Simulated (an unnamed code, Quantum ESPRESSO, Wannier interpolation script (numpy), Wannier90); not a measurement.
# LiAg: spin Hall conductivity from Wannier functions, part 2 of 2

Wanted: a Wannier model of LiAg with spin–orbit coupling and its spin Hall conductivity.

Quantum ESPRESSO and Wannier90; PBE, plane waves, spinors with spin–orbit coupling; Wannier interpolation.

So far. Step 2 (The state with spin–orbit coupling): The run, held to time reversal, converged; its Fermi energy lies at 9.84 eV on this program's zero.

### Step 7. Check of the interpolation

Level of this step: PBE plane-wave DFT on spinors with spin-orbit coupling, PseudoDojo norm-conserving fully relativistic potentials; Wannier interpolation (Wannier90).

Before any sum the model is held against the path.

w.win

```
(the same file with)
geninterp = true
```

On the command line:

```
> OMP_NUM_THREADS=1 postw90.x w > geninterp.out
```

The log of the run:

```text
[excerpt: banners, tables of k-points and intermediate centres left out]
                                    SYSTEM
                                    ------
                              Lattice Vectors (Ang)
                    a_1    -2.328137   2.328137   3.026602
                    a_2     2.328137  -2.328137   3.026602
                    a_3     2.328137   2.328137  -3.026602
                   Unit Cell Volume:      65.61940  (Ang^3)
                        Reciprocal-Space Vectors (Ang^-1)
                    b_1     0.000000   1.349402   1.037993
                    b_2     1.349402   0.000000   1.037993
                    b_3     1.349402   1.349402  -0.000000
 *----------------------------------------------------------------------------*
 |   Site       Fractional Coordinate          Cartesian Coordinate (Ang)     |
 +----------------------------------------------------------------------------+
 | li   1   0.25000   0.75000   0.50000   |    2.32814  -0.00000   1.51330    |
 | li   2   0.50000   0.50000  -0.00000   |    0.00000   0.00000   3.02660    |
 | ag   1   0.75000   0.25000   0.50000   |    0.00000   2.32814   1.51330    |
 | ag   2   0.00000   0.00000   0.00000   |    0.00000   0.00000   0.00000    |
 *----------------------------------------------------------------------------*
 *-------------------------------- POSTW90 -----------------------------------*
 |  Number of Wannier Functions               :                52             |
 |  Number of electrons per state             :                 1             |
 |  Scissor shift applied to conduction bands :             0.000             |
 |  Number of valence bands                   :       not defined             |
 |  Fermi energy (eV)                         :             0.000             |
[... cut ...]
 *----------------------------------------------------------------------------*
 *----------------------------------------------------------------------------*
 *------------------------Generic Band Interpolation--------------------------*
 |  Compute Properties at given k-points      :                 T             |
 |  Calculate band gradients                  :                 F             |
 |  Write data into a single file             :                 T             |
 *----------------------------------------------------------------------------*
 *---------------------------------- K-MESH ----------------------------------*
 +----------------------------------------------------------------------------+
 |                    Distance to Nearest-Neighbour Shells                    |
 |                    ------------------------------------                    |
 |          Shell             Distance (Ang^-1)          Multiplicity         |
 |          -----             -----------------          ------------         |
 +----------------------------------------------------------------------------+
 | The b-vectors are chosen automatically                                     |
 | The following shells are used:                       1,  2                 |
 +----------------------------------------------------------------------------+
 |                        Shell   # Nearest-Neighbours                        |
 |                        -----   --------------------                        |
 |                          1               8                                 |
 |                          2               4                                 |
 +----------------------------------------------------------------------------+
 | Completeness relation is fully satisfied [Eq. (B1), PRB 56, 12847 (1997)]  |
 +----------------------------------------------------------------------------+
 |                  b_k Vectors (Ang^-1) and Weights (Ang^2)                  |
 |                  ----------------------------------------                  |
 |            No.         b_k(x)      b_k(y)      b_k(z)        w_b           |
 |            ---        --------------------------------     --------        |
 +----------------------------------------------------------------------------+
 |                           b_k Directions (Ang^-1)                          |
 |                           -----------------------                          |
 |            No.           x           y           z                         |
 |            ---        --------------------------------                     |
 +----------------------------------------------------------------------------+
 Reading restart information from file w.chk :
 written on   at 22:16:44 ... done
 *---------------------------------------------------------------------------*
 |                      Generic Band Interpolation routines                  |
 *---------------------------------------------------------------------------*
 |                                All done.                                  |
 *---------------------------------------------------------------------------*
 *===========================================================================*
 *===========================================================================*
 All done: postw90 exiting
```

On 1 MPI rank of Arm Neoverse V2, shared host.

Wannier model against the run's bands. The electronic bands at the labelled points (eV, zero at the Fermi level; # counts the bands kept):

| point | #21 | #22 | #23 | #24 | #25 | #26 | #27 | #28 |
| --- | --- | --- | --- | --- | --- | --- | --- | --- |
| Γ | -3.37 | -3.37 | 5.26 | 5.26 | 6.12 | 6.12 | 6.48 | 6.48 |
| X | -1.96 | -1.96 | -1.96 | -1.96 | 0.35 | 0.35 | 0.35 | 0.35 |
| P | -1.82 | -1.82 | -1.81 | -1.81 | -0.19 | -0.19 | -0.13 | -0.13 |
| N | -2.58 | -2.58 | -2.46 | -2.46 | 3.88 | 3.88 | 4.45 | 4.45 |
| Γ | -3.37 | -3.37 | 5.26 | 5.26 | 6.12 | 6.12 | 6.48 | 6.48 |
| M | -1.49 | -1.49 | -1.49 | -1.49 | -0.14 | -0.14 | -0.14 | -0.14 |

The same for DFT:

| point | #21 | #22 | #23 | #24 | #25 | #26 | #27 | #28 |
| --- | --- | --- | --- | --- | --- | --- | --- | --- |
| Γ | -3.37 | -3.37 | 4.81 | 4.81 | 5.08 | 5.08 | 5.12 | 5.12 |
| X | -1.96 | -1.96 | -1.96 | -1.96 | 0.35 | 0.35 | 0.35 | 0.35 |
| P | -1.82 | -1.82 | -1.81 | -1.81 | -0.19 | -0.19 | -0.13 | -0.13 |
| N | -2.58 | -2.58 | -2.46 | -2.46 | 3.18 | 3.18 | 3.84 | 3.84 |
| Γ | -3.37 | -3.37 | 4.81 | 4.81 | 5.08 | 5.08 | 5.12 | 5.12 |
| M | -1.49 | -1.49 | -1.49 | -1.49 | -0.14 | -0.14 | -0.14 | -0.14 |

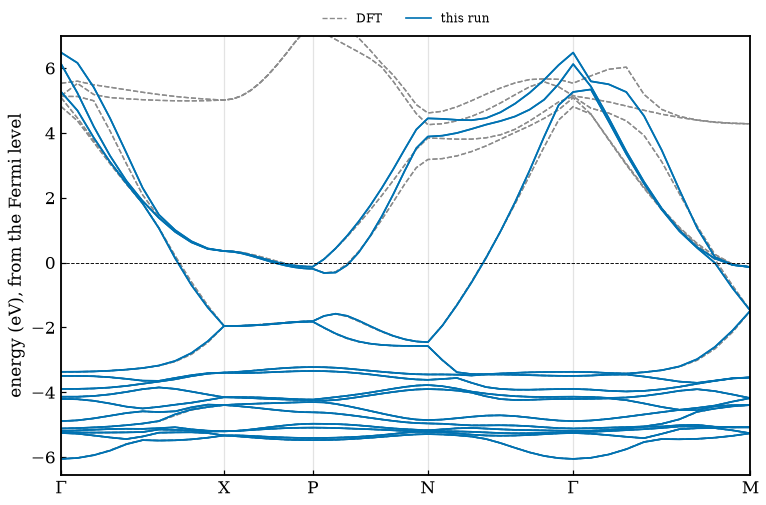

Electronic bands along the path; dashed: DFT.

This step gave:

```
miss along the path near the Fermi energy, r.m.s.  : 0.0395 eV
miss along the path near the Fermi energy, largest : 0.1128 eV
```

### Step 8. Sums over the zone

The spin Berry curvature peaks sharply where spin–orbit coupling splits states near the Fermi energy, so the sum is repeated on finer meshes, and a temperature smooths the occupation step.

A script takes Wannier90's subspace and gauge as they are, with no iterations of its own, and reads the exact spin matrices. Pairs of states closer than 0.02 eV are damped in the spin and orbital sums (the key broadening serves the optics alone). Meshes are rounded to multiples of the Wannier mesh, and the results are averaged over the point group, which imposes its zeros and equalities. 

berry.in

```
seed = w
model = wannier90
reduce_mesh = true
fermi_energy = 9.84336
temperature = 300
threads = 4
electrons = 24
meshes = 16 16 16  32 32 32  52 52 52
outer_window = 3.59 44.88
frozen_window = 3.59 11.84
broadening = 0.2
```

On the command line:

```
> python berry.py berry.in
```

The log of the run:

```text
Wannier interpolation of Berry-phase quantities

 bands 106, functions 52, k-points 64 (4 4 4), neighbours 12
 states in the outer window: 96 to 104; frozen: 22 to 28
 subspace: Omega_I = 39.0977 A^2 [...]; least singular value of the projections 2.65e-01; [...]; share on the trial orbitals 0.9857
 total spread 66.9699 A^2
   n      centre (A)                     spread (A^2)
   1    2.3281    0.0000    1.5133     1.5643
   2    2.3281    0.0000    1.5133     1.5643
   3    2.3281    0.0000    1.5133     1.2511
   4    2.3281    0.0000    1.5133     1.2511
   5    2.3281    0.0000    1.6182     1.2617
   6    2.3281    0.0000    1.6182     1.2617
[...]
sums are averaged over 32 operations of the point group (16 with time reversal)
 Fermi level of the model for 24 electrons at 300 K: 9.9451 eV (+102 meV from the typed one)
 model ready after 7 s

 anomalous Hall conductivity at the Fermi level (S/cm)
   mesh            T = 0: yz          zx          xy    |  T: yz          zx          xy       seconds   points summed
   16   16   16          0.0         0.0         0.0  |         0.0         0.0         0.0       6.5      4096
   32   32   32          0.0         0.0         0.0  |         0.0         0.0         0.0       6.3      3776
   52   52   52          0.0         0.0         0.0  |         0.0         0.0         0.0      19.4     12544
 mesh 16 16 16: spin Hall z:xy x:yz y:zx      40.9      98.3      98.3; orbital     -88.8      -7.2    -201.8; Nernst   0.000   0.000   0.000
 mesh 32 32 32: spin Hall z:xy x:yz y:zx     -28.3      38.5      19.6; orbital     -84.4      -8.0    -216.2; Nernst   0.000   0.000   0.000
 mesh 52 52 52: spin Hall z:xy x:yz y:zx      -0.8      50.9      43.8; orbital     -85.8      -6.1    -209.8; Nernst   0.000   0.000   0.000
 largest part removed by the averaging on the shifted mesh 16 16 16 (noise of model and mesh): ahc 0, shc 31, ohc 9

 at the Fermi level, T = 300 K: states below 24.001, density of states 1.289 /eV a cell
[...]
plasma energies xx yy zz (eV):    6.785    6.785    6.344
[...]
spin Hall conductivity ((hbar/e) S/cm); rows current, columns field
   x         0.0        0.0        0.0
             0.0        0.0       50.9
             0.0      -43.8        0.0
   y         0.0        0.0      -50.9
             0.0        0.0        0.0
            43.8        0.0        0.0
   z         0.0       -0.8        0.0
             0.8        0.0        0.0
             0.0        0.0        0.0
 orbital (atom-centred) Hall conductivity ((hbar/e) S/cm); rows current, columns field
   x         0.0        0.0        0.0
             0.0        0.0       -6.1
             0.0      209.8        0.0
   y         0.0        0.0        6.1
             0.0        0.0        0.0
          -209.8        0.0        0.0
   z         0.0      -85.8        0.0
            85.8        0.0        0.0
             0.0        0.0        0.0
[...]
done after 40 s
```

Wall time 40 s (4 threads); peak memory 0.69 GiB; 2.4 min of CPU time.

Counting electrons on the dense mesh moves the Fermi energy by +102 meV from the typed one; the mesh and smearing of the self-consistent run and the miss of the model all enter. All sums of the script use the moved value.

The model follows the run's bands within 1.5 eV of the Fermi energy to 40 meV r.m.s. and 113 meV at worst, inside the 50 and 400 meV that were set as limits.

On the meshes from coarse to fine the spin Hall component x:yz at 300 K reads 98, 38 and 51 (hbar/e) S/cm. The last step changes it by about 24 %, so the sum is not converged.

T = 300 K, mesh [52, 52, 52]. Spin Hall conductivity against shift of the Fermi energy, zero at the neutral filling; values in (hbar/e) S/cm:

| shift of the Fermi energy (eV) | z:xy | x:yz | y:zx |
| --- | --- | --- | --- |
| -1.4 | 51.9 | 51.3 | 51.6 |
| -1.2 | 54.9 | 51.1 | 51.2 |
| -1.0 | 58.6 | 53.4 | 53.5 |
| -0.8 | 63 | 56.7 | 56.9 |
| -0.6 | 66.5 | 60.2 | 60.5 |
| -0.4 | 52.5 | 50.6 | 51 |
| -0.2 | -125 | -85.5 | -75.7 |
| 0.0 | -0.800 | 50.9 | 43.8 |
| 0.2 | 56.8 | 84.6 | 79.2 |
| 0.4 | 75.6 | 119 | 119 |
| 0.6 | 77.8 | 129 | 134 |
| 0.8 | 84.9 | 132 | 143 |
| 1.0 | 103 | 136 | 151 |
| 1.2 | 133 | 141 | 162 |
| 1.4 | 157 | 139 | 159 |

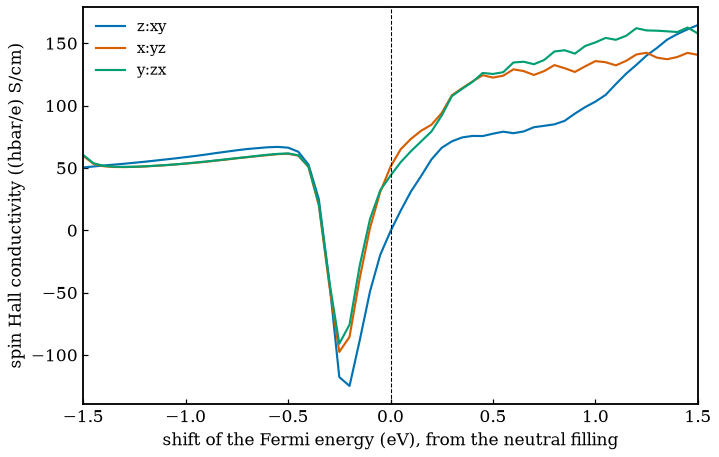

Spin Hall conductivity, plotted against shift of the Fermi energy.

Lorentzian half width 0.2 eV; sound only where both levels lie in the frozen window. The interband conductivity by photon energy:

| photon energy (eV) | Re xx = Re yy (S/cm) | Re zz (S/cm) |
| --- | --- | --- |
| 0.000 | 1264 | 1663 |
| 0.500 | 2571 | 2871 |
| 1.000 | 2676 | 3851 |
| 1.500 | 2048 | 2551 |
| 2.000 | 1611 | 1803 |
| 2.500 | 1104 | 1226 |
| 3.000 | 883 | 929 |
| 3.500 | 1011 | 914 |
| 4.000 | 1375 | 1235 |
| 4.500 | 1556 | 1559 |
| 5.000 | 1517 | 1508 |
| 5.500 | 1564 | 1357 |
| 6.000 | 1802 | 1163 |

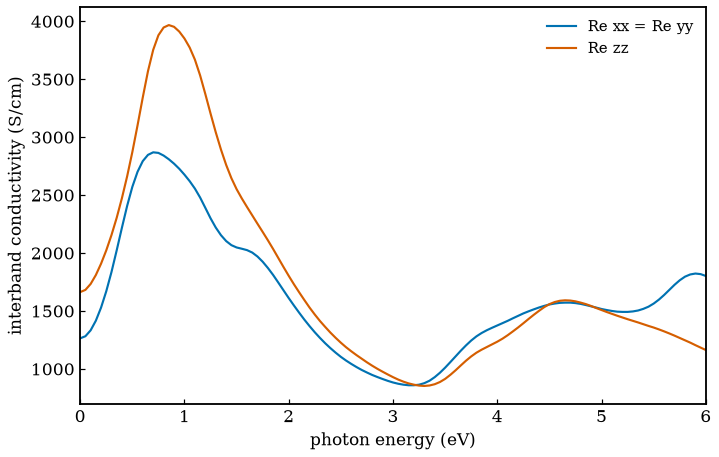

Interband conductivity against photon energy.

### Step 9. Spin Hall conductivity by postw90

postw90 gives one component by its own formula, as a check of size and sign.

w.win

```
(the same file with)
berry = true
berry_task = shc
shc_method = qiao
berry_kmesh = 12 12 12
shc_alpha = 3
shc_beta = 1
shc_gamma = 2
kubo_adpt_smr = false
kubo_smr_fixed_en_width = 0.05
fermi_energy_min = 8.8434
fermi_energy_max = 10.8434
fermi_energy_step = 0.1
```

On the command line:

```
> OMP_NUM_THREADS=1 mpirun -n 4 postw90.x w > shc.out
```

The log of the run:

```text
[excerpt: banners, tables of k-points and intermediate centres left out]
                                    SYSTEM
                                    ------
                              Lattice Vectors (Ang)
                    a_1    -2.328137   2.328137   3.026602
                    a_2     2.328137  -2.328137   3.026602
                    a_3     2.328137   2.328137  -3.026602
                   Unit Cell Volume:      65.61940  (Ang^3)
                        Reciprocal-Space Vectors (Ang^-1)
                    b_1     0.000000   1.349402   1.037993
                    b_2     1.349402   0.000000   1.037993
                    b_3     1.349402   1.349402  -0.000000
 *----------------------------------------------------------------------------*
 |   Site       Fractional Coordinate          Cartesian Coordinate (Ang)     |
 +----------------------------------------------------------------------------+
 | li   1   0.25000   0.75000   0.50000   |    2.32814  -0.00000   1.51330    |
 | li   2   0.50000   0.50000  -0.00000   |    0.00000   0.00000   3.02660    |
 | ag   1   0.75000   0.25000   0.50000   |    0.00000   2.32814   1.51330    |
 | ag   2   0.00000   0.00000   0.00000   |    0.00000   0.00000   0.00000    |
 *----------------------------------------------------------------------------*
 *-------------------------------- POSTW90 -----------------------------------*
 |  Number of Wannier Functions               :                52             |
 |  Number of electrons per state             :                 1             |
 |  Scissor shift applied to conduction bands :             0.000             |
 |  Number of valence bands                   :       not defined             |
 |  Fermi energy     :      21 steps from    8.843 to   10.843 eV             |
[... cut ...]
 +----------------------------------------------------------------------------+
 | Completeness relation is fully satisfied [Eq. (B1), PRB 56, 12847 (1997)]  |
 +----------------------------------------------------------------------------+
 |                  b_k Vectors (Ang^-1) and Weights (Ang^2)                  |
 |                  ----------------------------------------                  |
 |            No.         b_k(x)      b_k(y)      b_k(z)        w_b           |
 |            ---        --------------------------------     --------        |
 +----------------------------------------------------------------------------+
 |                           b_k Directions (Ang^-1)                          |
 |                           -----------------------                          |
 |            No.           x           y           z                         |
 |            ---        --------------------------------                     |
 +----------------------------------------------------------------------------+
 Reading restart information from file w.chk :
 written on   at 22:16:44 ... done
 Reading overlaps from w.mmn in get_AA_R
 Reading spin matrices from w.spn in get_SS_R : Created
 Reading spin matrices from w.spn in get_SHC_R : Created
 Reading overlaps from w.mmn in get_SHC_R
 Properties calculated in module  b e r r y
   * Spin Hall Conductivity
     Qiao's SHC (Phys.Rev.B 98.214402)
     Fermi energy scan
 Calculation started
 Interpolation grid: 12 12 12
 Using fixed smearing
       fixed smearing width    0.050 eV
 Output data files related to Spin Hall conductivity:
   * w-shc-fermiscan.dat
 All done: postw90 exiting
```

Hardware: 4 MPI ranks.

T = 0 K, mesh [12, 12, 12]. The spin Hall conductivity, y:zx by shift of the Fermi energy, zero at the Fermi energy typed for the model:

| shift of the Fermi energy (eV) | spin Hall conductivity, y:zx ((hbar/e) S/cm) |
| --- | --- |
| -1.000 | 42.4 |
| -0.900 | 48 |
| -0.800 | 47.6 |
| -0.700 | 47.4 |
| -0.600 | 49 |
| -0.500 | 50.5 |
| -0.400 | 49.9 |
| -0.300 | 52.7 |
| -0.200 | -609 |
| -0.100 | -765 |
| 0.000 | 64.6 |
| 0.100 | -558 |
| 0.200 | 9.3 |
| 0.300 | 491 |
| 0.400 | 85.4 |
| 0.500 | 78.6 |
| 0.600 | 98.8 |
| 0.700 | 117 |
| 0.800 | 102 |
| 0.900 | 89.4 |
| 1.000 | 90.5 |

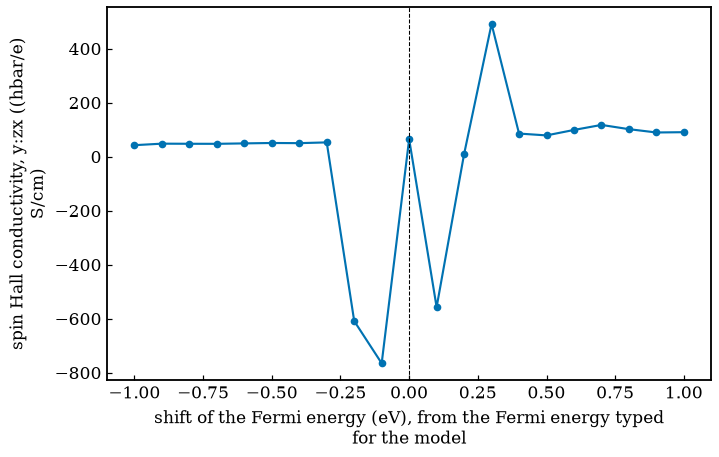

Spin Hall conductivity, y:zx, plotted against shift of the Fermi energy.

The scan is centred on the Fermi energy typed for the model. At zero temperature and on this coarse mesh it is a rough check: at zero shift it gives 64.6, and the dense sum at 300 K gave 43.8 for this component, at a Fermi energy moved by +102 meV. The two also damp close pairs of states differently (0.05 and 0.02 eV), which matters where spin–orbit splittings are that small.

### Step 10. What came out

- spin Hall conductivity x:yz (spin:current,field) at 300 K: 51 (hbar/e) S/cm
- Wannier functions: 52, miss along the path 40 meV r.m.s. near the Fermi energy

In words: The spin Hall conductivity x:yz is 51 (hbar/e) S/cm (in doubt, see below). In doubt: the spin Hall value (not converged in the mesh). Only the intrinsic part is computed; wherever there are carriers, scattering adds side-jump and skew parts of either sign. The cell comes from a database of computed structures and need not be a phase that has been made.

[Logs and program files are shortened in this print: banners, set-up blocks, solver, clock and traceback lines can be left out without a mark of their own.]

[Logs are printed without paths, hosts, clocks, repeated set-up lines and the standing remarks that a program may print on its own settings, such as how far it seeks lower states.]

[Hosts, paths, dates, database ids (printed as entryN), source tags and the programs' standing remarks are cut or masked in the printed files.]

[Where a cell is said to come from a database of computed structures, the database is the Materials Project.]

[Lattice constants of own cells that a recipe calls measured were typed without a cited source.]

[This study's Quantum ESPRESSO runs used version 7.5.]
